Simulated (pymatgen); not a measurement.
# EuNi₂Ge₂: X-ray powder diffraction

EuNi₂Ge₂ is tetragonal, space group I4/mmm (No. 139). What is shown is a simulation from the crystal structure: Cu Kα radiation (1.5418 Å), from 10° to 90°, kinematic theory, B factors of 0.3 to 0.5 Å². Lines under 2 % of the strongest are left out.

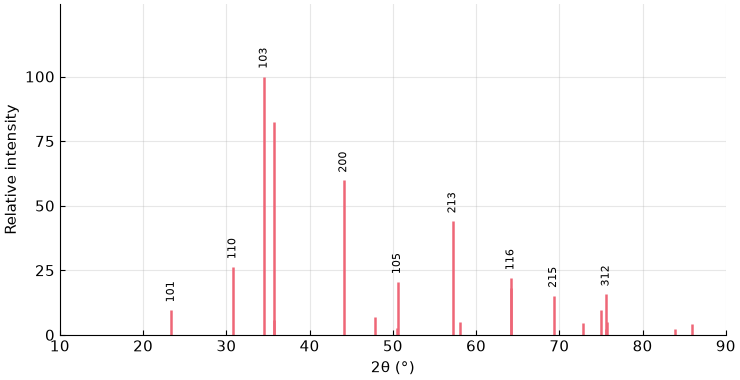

## Questions

1. What d belongs to the highest line, at 2θ = 34.56°?
2. Where would the line at 44.11° stand with Mo Kα radiation (0.71073 Å)?
3. (200) stands at 44.11° and (004) at 35.74°. What are a and c of this tetragonal cell?

## Answers

1. d = λ / (2 sin θ) = 1.5418 / (2 × sin 17.280°) = 2.595 Å; the planes are (103).
2. The spacing stays at 2.053 Å, so sin θ = 0.71073 / (2 × 2.053) = 0.1731 and 2θ = 19.9°.
3. (200) gives a = d√(h² + k²) = 2.053 × 2.000 = 4.11 Å; (004) gives c = 4d = 4 × 2.512 = 10.05 Å.

Run time: 1.6 s on 1 thread of Arm Neoverse V1, shared host (pymatgen, X-ray powder pattern, EuNi2Ge2).
